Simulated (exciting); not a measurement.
**Core excitons at the Hf L₃ edge of Li2HfO3**

Aim: the Hf L₃ absorption edge of Li2HfO3 with the electron–hole interaction treated explicitly, and what each term of the kernel does.

Program: exciting sodium. Level of theory: X-ray absorption, core-level Bethe-Salpeter equation, exchange and statically screened direct term, Tamm-Dancoff, all-electron LAPW+lo LDA. Results are calculated unless marked as measured.

**1. The starting structure**

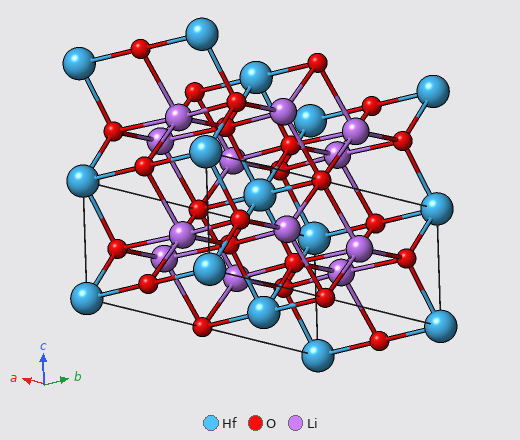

The starting structure, seen from a free direction (hafnium blue, oxygen red, lithium purple). 1×1×2 cells are drawn. This picture shows the conventional cell, with its axes. Some periodic images of atoms are drawn too.

Coordinates:

```xyz
6
Lattice="4.8206 -2.0964 0.0000 4.8206 2.0964 0.0000 -0.0692 0.0000 3.2072" Properties=species:S:1:pos:R:3 pbc="T T T"
Hf    0.0000    0.0000    0.0000
O     1.3169    0.0000    1.6335
O     4.8206    0.0000    0.0000
O     8.2552    0.0000    1.5737
Li    3.2759    0.0000    1.5805
Li    6.2962    0.0000    1.6267
```

Differences between curves are given as r.m.s. difference over r.m.s. height.

**2. Ground state**

The species files are the program's own, with muffin-tin radii set in the input.

Contents of input.xml:

```
<input>
  <title>Li2HfO3</title>
  <structure speciespath="." autormt="false" epslat="1.0e-5">
    <crystal>
      <basevect>9.1096992202 -3.9615733188 0.0000000000</basevect>
      <basevect>9.1096992202 3.9615733188 0.0000000000</basevect>
      <basevect>-0.1307264437 0.0000000000 6.0607429459</basevect>
    </crystal>
    <species speciesfile="Hf.xml" rmt="2.228">
      <atom coord="0.0000000000 0.0000000000 0.0000000000"/>
    </species>
    <species speciesfile="O.xml" rmt="1.615">
      <atom coord="0.1402422900 0.1402422900 0.5093301100"/>
      <atom coord="0.5000000000 0.5000000000 0.0000000000"/>
      <atom coord="0.8597577100 0.8597577100 0.4906698900"/>
    </species>
    <species speciesfile="Li.xml" rmt="1.977">
      <atom coord="0.3433117200 0.3433117200 0.4928079300"/>
      <atom coord="0.6566882800 0.6566882800 0.5071920700"/>
    </species>
  </structure>
  <groundstate do="fromscratch" xctype="LDA_PW" ngridk="4 4 4" rgkmax="7" gmaxvr="14" nempty="8" swidth="0.001" maxscl="100" epsengy="1e-5"/>
</input>
```

Run with:

```bash
OMP_NUM_THREADS=1 mpirun -n 4 exciting
```

Numbers of over 12 decimals in the logs are rounded to 6 here.

Log:

```text
EXCITING SODIUM started
********************************************************************************
* Ground-state run starting from atomic densities                              *
********************************************************************************
+ Starting initialization                                                      +
[... lattice and species ...]
 Spin treatment                             :    spin-unpolarised
 Number of Bravais lattice symmetries       :       4
[...]
+ Self-consistent loop stopped                                                 +
 STATE.OUT is written
********************************************************************************
* Groundstate module stopped                                                   *
********************************************************************************
 Total time spent (seconds)                 :        79.34
- CAUTION! Warnings have been written in file WARNING.OUT !                    -
| EXCITING SODIUM stopped                                                      =
[key lines of the parts left out:]
Total energy                               :    -15328.48649702
Fermi energy                               :         0.19488632
```

It took 81 s on 4 MPI ranks of Intel Xeon at 2.70GHz, shared host.

The warnings file holds hints only, no warning.

The mesh shows a gap of 3.91 eV. Core levels (Dirac, from the valence top):

| atom | level | energy (eV) |
| --- | --- | --- |
| Hf | 3s1/2 | -2529.4 |
| Hf | 3p1/2 | -2308.7 |
| Hf | 3p3/2 | -2053.6 |
| Hf | 3d3/2 | -1678.7 |
| Hf | 3d5/2 | -1623.0 |
| Hf | 4s1/2 | -503.1 |
| Hf | 4p1/2 | -412.7 |
| Hf | 4p3/2 | -354.1 |
| Hf | 4d3/2 | -205.3 |
| Hf | 4d5/2 | -194.5 |
| O | 1s1/2 | -499.6 |

**3. A richer basis for the empty states**

Each species file gets more local orbitals, built from u and its energy derivative at 0.15 Ha and u at 0.9 Ha.

input.xml is that of step 2.

Contents of SPECIES.xml, added lines:

```
<lo l="L">  <!-- L = 0, 1, 2, and 3 from Cs on -->
  <wf matchingOrder="0" trialEnergy="0.1500" searchE="false"/>
  <wf matchingOrder="1" trialEnergy="0.1500" searchE="false"/>
  <wf matchingOrder="0" trialEnergy="0.9000" searchE="false"/>
</lo>
```

Run with:

```bash
OMP_NUM_THREADS=1 mpirun -n 4 exciting
```

Log:

```text
EXCITING SODIUM started
********************************************************************************
* Ground-state run starting from atomic densities                              *
********************************************************************************
+ Starting initialization                                                      +
[... lattice and species ...]
 Spin treatment                             :    spin-unpolarised
 Number of Bravais lattice symmetries       :       4
[...]
+ Self-consistent loop stopped                                                 +
 STATE.OUT is written
********************************************************************************
* Groundstate module stopped                                                   *
********************************************************************************
 Total time spent (seconds)                 :        99.53
- CAUTION! Warnings have been written in file WARNING.OUT !                    -
| EXCITING SODIUM stopped                                                      =
[key lines of the parts left out:]
Total energy                               :    -15328.48807804
Fermi energy                               :         0.19527165
```

Wall time 1.7 min (4 MPI ranks).

Against the first ground state the total energy moves by -7 meV an atom and the gap by 0.00 eV.

**4. Screening, kernels and BSE for Hf atom 1**

The absorber has 6 O at 2.10 Å (octahedral, site symmetry 2/m).

Changes to input.xml since step 3:

```diff
@@ -21,3 +21,19 @@
   </structure>
-  <groundstate do="fromscratch" xctype="LDA_PW" ngridk="4 4 4" rgkmax="7" gmaxvr="14" nempty="8" swidth="0.001" maxscl="100" epsengy="1e-5"/>
+  <groundstate do="skip" xctype="LDA_PW" ngridk="4 4 4" rgkmax="7" gmaxvr="14" nempty="8" swidth="0.001" maxscl="100" epsengy="1e-5"/>
+  <xs xstype="BSE" ngridk="3 3 4" ngridq="3 3 4" vkloff="0.097 0.273 0.493" rgkmax="7" nempty="33" gqmax="3" lmaxapwwf="5" lmaxemat="3" broad="0.08820" tevout="true">
+    <energywindow intv="346.633 348.250" points="439"/>
+    <screening screentype="full" nempty="54"/>
+    <BSE xas="true" xasspecies="1" xasatom="1" xasedge="L3" bsetype="singlet" nstlxas="1 29"/>
+    <qpointset>
+      <qpoint>0 0 0</qpoint>
+    </qpointset>
+    <plan>
+      <doonly task="xsgeneigvec"/>
+      <doonly task="writepmatxs"/>
+      <doonly task="scrgeneigvec"/>
+      <doonly task="scrwritepmat"/>
+      <doonly task="screen"/>
+      <doonly task="scrcoulint"/>
+    </plan>
+  </xs>
 </input>
```

Contents of input.xml for the exchange start (cutoff and plan only):

```
  gqmax="2"
  <plan>
    <doonly task="exccoulint"/>
  </plan>
```

Contents of input.xml for the last start (plan only):

```
  <plan>
    <doonly task="bse"/>
  </plan>
```

Run with:

```bash
OMP_NUM_THREADS=1 mpirun -n 4 exciting
OMP_NUM_THREADS=1 mpirun -n 4 exciting
OMP_NUM_THREADS=4 exciting
```

Log:

```text
| EXCITING SODIUM started for task xsgeneigvec ( 301)                          =
One-shot GS runs for BSE calculations
One-shot GS runs for k+qmt/2 grids
Info(xsgeneigvec): Generating eigenvectors for Q-point      1
Info(xsgeneigvec): Generation of eigenvectors finished
| EXCITING SODIUM started for task writepmatxs ( 320)                          =
Info(writepmatxs): Momentum matrix elements finished
| EXCITING SODIUM started for task scrgeneigvec ( 401)                         =
One-shot GS runs for BSE calculations
One-shot GS runs for k+qmt/2 grids
[...]
Info(setup_bse_block): Setting up RR part of hamiltonian
Info(setup_bse_block): Singlet spin state
Info(bse): Diagonalizing RR Hamiltonian (TDA)
Info(bse): Invoking Lapack routine ZHEEVR
      4176 eigen solutions found in the interval:
         i1=       1 i2=    4176
Info(bse): Writing excition energies and oscillator strengths to text file.
Info(makespectrum_dist): Making spectrum using formula for coupling with time reversed AR basis.
Info(makespectrum_dist): Using formalism for vanishing momentum transfer.
Info(writederived): Writing quantities derived from the macroscopic dielectric function.
Info(bselauncher): Spectrum finished for iqmt=  1
Info(bselauncher): All done for BSE type singlet
```

Elapsed: 25 min, on 4 MPI ranks.

Wall time by task: xsgeneigvec 14 s, writepmatxs 16 s, scrgeneigvec 10 s, scrwritepmat 6.8 s, screen 8.1 min, scrcoulint 6.6 min, exccoulint 8 min, bse 95 s.

The Hf L₃ spectrum of Hf atom 1 (energy from the Kohn–Sham onset, core level to the lowest empty state found on the meshes used, 9444.35 eV; the ground-state mesh sets it, and the shifted mesh has its lowest transition 0.38 eV above it; Im ε scaled to the maximum of the singlet run; cut below the end of the band set):

| E (eV) | isotropic | ε ∥ x | ε ∥ y | ε ∥ z |
| --- | --- | --- | --- | --- |
| -11.0 | 0.09 | 0.09 | 0.09 | 0.08 |
| -10.0 | 0.10 | 0.11 | 0.10 | 0.10 |
| -9.0 | 0.13 | 0.13 | 0.13 | 0.13 |
| -8.0 | 0.17 | 0.17 | 0.17 | 0.16 |
| -7.0 | 0.22 | 0.23 | 0.22 | 0.22 |
| -6.0 | 0.31 | 0.32 | 0.31 | 0.30 |
| -5.0 | 0.45 | 0.46 | 0.45 | 0.43 |
| -4.0 | 0.65 | 0.67 | 0.66 | 0.62 |
| -3.0 | 0.89 | 0.91 | 0.90 | 0.86 |
| -2.0 | 1.00 | 0.99 | 1.02 | 0.99 |
| -1.0 | 0.95 | 0.92 | 0.97 | 0.97 |
| 0.0 | 0.92 | 0.89 | 0.92 | 0.95 |
| 1.0 | 0.91 | 0.89 | 0.89 | 0.95 |
| 2.0 | 0.83 | 0.82 | 0.80 | 0.87 |
| 3.0 | 0.68 | 0.67 | 0.66 | 0.70 |
| 4.0 | 0.53 | 0.53 | 0.53 | 0.54 |
| 5.0 | 0.43 | 0.42 | 0.44 | 0.42 |
| 6.0 | 0.35 | 0.35 | 0.37 | 0.34 |
| 7.0 | 0.31 | 0.31 | 0.31 | 0.29 |
| 8.0 | 0.27 | 0.29 | 0.28 | 0.26 |
| 9.0 | 0.25 | 0.26 | 0.25 | 0.23 |
| 10.0 | 0.23 | 0.23 | 0.23 | 0.22 |
| 11.0 | 0.22 | 0.22 | 0.22 | 0.22 |
| 12.0 | 0.21 | 0.21 | 0.21 | 0.21 |
| 13.0 | 0.20 | 0.20 | 0.20 | 0.21 |
| 14.0 | 0.20 | 0.20 | 0.19 | 0.20 |
| 15.0 | 0.19 | 0.20 | 0.18 | 0.19 |
| 16.0 | 0.18 | 0.19 | 0.17 | 0.18 |
| 17.0 | 0.17 | 0.18 | 0.16 | 0.17 |
| 18.0 | 0.16 | 0.17 | 0.16 | 0.16 |
| 19.0 | 0.16 | 0.16 | 0.15 | 0.15 |
| 20.0 | 0.15 | 0.15 | 0.15 | 0.15 |
| 21.0 | 0.15 | 0.14 | 0.15 | 0.14 |

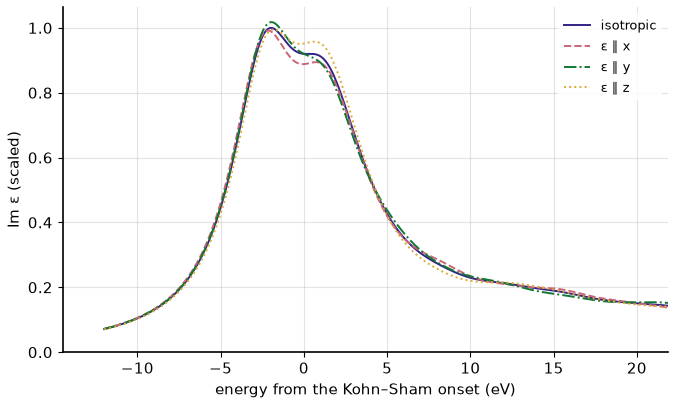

The Hf L₃ edge of Hf atom 1.

Maxima (height): -2.0 eV (1.00).

The Hamiltonian has 4176 rows. The lowest groups of eigenvalues and the brightest ones, on the scale above (the program counts from the shifted mesh's onset, 0.38 eV higher). Core spinors bring spin-forbidden partners, so dark means forbidden by spin or by symmetry, and the shifted mesh splits states that symmetry would keep together:

| energy (eV) | states within 10 meV | relative strength |
| --- | --- | --- |
| -2.508 | 4 | 0.98 |
| -2.427 | 4 | 0.96 |
| -2.183 | 4 | 1.00 |
| -0.398 | 4 | 1.0e-4 |
| -0.160 | 4 | 0.031 |
| -0.092 | 4 | 2.4e-4 |
| 1.068 | 4 | 0.25 |
| 1.117 | 4 | 0.32 |
| 1.408 | 4 | 0.18 |
| 1.564 | 8 | 0.22 |

**5. Independent particles**

Changes to input.xml since step 4:

```diff
@@ -25,3 +25,3 @@
     <screening screentype="full" nempty="54"/>
-    <BSE xas="true" xasspecies="1" xasatom="1" xasedge="L3" bsetype="singlet" nstlxas="1 29"/>
+    <BSE xas="true" xasspecies="1" xasatom="1" xasedge="L3" bsetype="IP" nstlxas="1 29"/>
     <qpointset>
@@ -30,8 +30,3 @@
     <plan>
-      <doonly task="xsgeneigvec"/>
-      <doonly task="writepmatxs"/>
-      <doonly task="scrgeneigvec"/>
-      <doonly task="scrwritepmat"/>
-      <doonly task="screen"/>
-      <doonly task="scrcoulint"/>
+      <doonly task="bse"/>
     </plan>
```

Run with:

```bash
OMP_NUM_THREADS=4 exciting
```

Log:

```text
| EXCITING SODIUM started for task bse ( 445)                                  =
Info(bselauncher): Init time:    1.968756
Info(bselauncher): Setting up and diagonalizing BSE Hamiltonian.
Info(bselauncher): Using momentum transfer vectors from list :   1 to  1
Info(bselauncher): Distributing qmt-points over   1 processes.
Info(bselauncher): BSE type: IP
Info(bselauncher): Momentum transfer list index: iqmt=  1
Info(bselauncher): Momentum transfer: vqmtl=   0.000   0.000   0.000
Info(bse): Inspecting occupations...
Info(setranges_modxs): Number of non-reduced k-points:       36
[...]
highest unoccupied state:  54
  Opening gap with a scissor of:      0.000/H      0.000/eV
Info(select_transitions): Number of participating transitions:    4176
Info(bse): Selecting transitions...
Info(bse):bsegap (eV):  9444.731365
Info(bse): IP requested, nothing much to do
Info(bse): Writing excition energies and oscillator strengths to text file.
Info(makespectrum_dist): Making spectrum using formula for coupling with time reversed AR basis.
Info(makespectrum_dist): Using formalism for vanishing momentum transfer.
Info(writederived): Writing quantities derived from the macroscopic dielectric function.
Info(bselauncher): Spectrum finished for iqmt=  1
Info(bselauncher): All done for BSE type IP
```

Run time: 4.5 s. Hardware: 4 threads.

Maxima (height): 2.6 eV (0.83) and 6.5 eV (0.78). The spectrum differs from the singlet run by 65 % r.m.s. Moving the earlier curve by +5.0 eV leaves 14 %. The highest maximum lies at 2.6 eV (0.83), against -2.0 eV (1.00).

**6. Exchange alone**

Changes to input.xml since step 5:

```diff
@@ -25,3 +25,3 @@
     <screening screentype="full" nempty="54"/>
-    <BSE xas="true" xasspecies="1" xasatom="1" xasedge="L3" bsetype="IP" nstlxas="1 29"/>
+    <BSE xas="true" xasspecies="1" xasatom="1" xasedge="L3" bsetype="RPA" nstlxas="1 29"/>
     <qpointset>
```

Run with:

```bash
OMP_NUM_THREADS=4 exciting
```

Log:

```text
| EXCITING SODIUM started for task bse ( 445)                                  =
Info(bselauncher): Init time:    2.229480
Info(bselauncher): Setting up and diagonalizing BSE Hamiltonian.
Info(bselauncher): Using momentum transfer vectors from list :   1 to  1
Info(bselauncher): Distributing qmt-points over   1 processes.
Info(bselauncher): BSE type: RPA
Info(bselauncher): Momentum transfer list index: iqmt=  1
Info(bselauncher): Momentum transfer: vqmtl=   0.000   0.000   0.000
Info(bse): Inspecting occupations...
Info(setranges_modxs): Number of non-reduced k-points:       36
[...]
Info(setup_bse_block): Setting up RR part of hamiltonian
Info(setup_bse_block): Using RPA approximation
Info(bse): Diagonalizing RR Hamiltonian (TDA)
Info(bse): Invoking Lapack routine ZHEEVR
      4176 eigen solutions found in the interval:
         i1=       1 i2=    4176
Info(bse): Writing excition energies and oscillator strengths to text file.
Info(makespectrum_dist): Making spectrum using formula for coupling with time reversed AR basis.
Info(makespectrum_dist): Using formalism for vanishing momentum transfer.
Info(writederived): Writing quantities derived from the macroscopic dielectric function.
Info(bselauncher): Spectrum finished for iqmt=  1
Info(bselauncher): All done for BSE type RPA
```

It took 93 s on 4 threads.

Maxima (height): 2.6 eV (0.83) and 6.5 eV (0.78). The spectrum is that of the independent-particle run within 1 %.

**7. Direct term alone**

Changes to input.xml since step 6:

```diff
@@ -25,3 +25,3 @@
     <screening screentype="full" nempty="54"/>
-    <BSE xas="true" xasspecies="1" xasatom="1" xasedge="L3" bsetype="RPA" nstlxas="1 29"/>
+    <BSE xas="true" xasspecies="1" xasatom="1" xasedge="L3" bsetype="triplet" nstlxas="1 29"/>
     <qpointset>
```

Run with:

```bash
OMP_NUM_THREADS=4 exciting
```

Log:

```text
| EXCITING SODIUM started for task bse ( 445)                                  =
Info(bselauncher): Init time:    1.605672
Info(bselauncher): Setting up and diagonalizing BSE Hamiltonian.
Info(bselauncher): Using momentum transfer vectors from list :   1 to  1
Info(bselauncher): Distributing qmt-points over   1 processes.
Info(bselauncher): BSE type: triplet
Info(bselauncher): Momentum transfer list index: iqmt=  1
Info(bselauncher): Momentum transfer: vqmtl=   0.000   0.000   0.000
Info(bse): Inspecting occupations...
[...]
Info(setup_bse_block): Setting up RR part of hamiltonian
Info(setup_bse_block): Triplet spin state
Info(bse): Diagonalizing RR Hamiltonian (TDA)
Info(bse): Invoking Lapack routine ZHEEVR
      4176 eigen solutions found in the interval:
         i1=       1 i2=    4176
Info(bse): Writing excition energies and oscillator strengths to text file.
Info(makespectrum_dist): Making spectrum using formula for coupling with time reversed AR basis.
Info(makespectrum_dist): Using formalism for vanishing momentum transfer.
Info(writederived): Writing quantities derived from the macroscopic dielectric function.
Info(bselauncher): Spectrum finished for iqmt=  1
Info(bselauncher): All done for BSE type triplet
```

Wall time 88 s (4 threads).

Maxima (height): -2.0 eV (1.00). The spectrum is that of the singlet run within 1 %.

[end of part 1 of 2]

[Banner, clock and machine lines of the logs are left out without a mark of their own.]

[Logs are printed without paths, hosts, clocks, repeated set-up lines and the standing remarks that a program may print on its own settings, such as how far it seeks lower states.]

[Hosts, paths, dates, database ids (printed as entryN), source tags and the programs' standing remarks are cut or masked in the printed files.]
